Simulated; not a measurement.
# Effective band structure of SnPd₃

SnPd₃, cubic, space group Pm3̄m (No. 221), a = 3.967 Å. Its primitive cell is four times as large as that of a simpler lattice with one atom a cell, if the elements that take turns on its sites are counted as one. Left: every level that holds over 1.5 % of a small-cell state at that k, drawn alike. Right: the same levels with an area in proportion to that share. Calculated with the LDA functional (a plane-wave cutoff of 420 eV and 8 × 8 × 8 k-points). Zero is the Fermi level. Labels are those of the small cell's zone, taken as ideal.

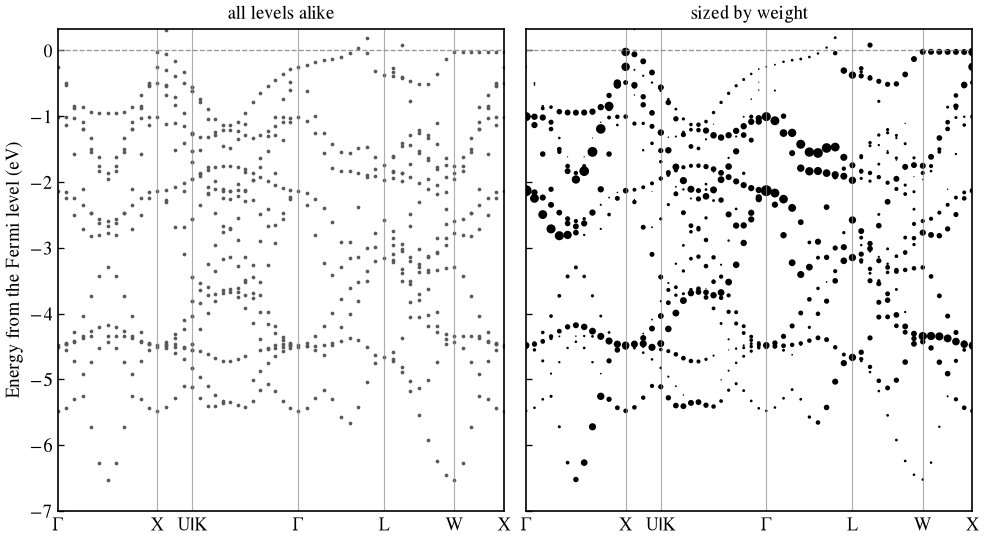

Levels that hold at least 0.8 of a state, those at one energy counted together, carry 20 % of the filled weight down to −5.0 eV, fragments under one half 51 %. So most of the filled weight in this range is shared among several levels. Deeper bands aren't counted, and may be mixed less or more.

**Why are some of the bands faint?** The true cell is four times as large, so four wave vectors of the small cell fold onto one, and the order mixes their states. A state's shares over them add up to one. A state that is faint here has its weight at the others.

The run has no spin–orbit coupling, which matters for Sn.

Run time: 6.2 s on 4 threads of Arm Neoverse V2, shared host (SCF, states at listed k-points, bands and DOS, LDA, SnPd3, 4 atoms, k-mesh 8×8×8, cutoff 420 eV, dense mesh 12×12×12).
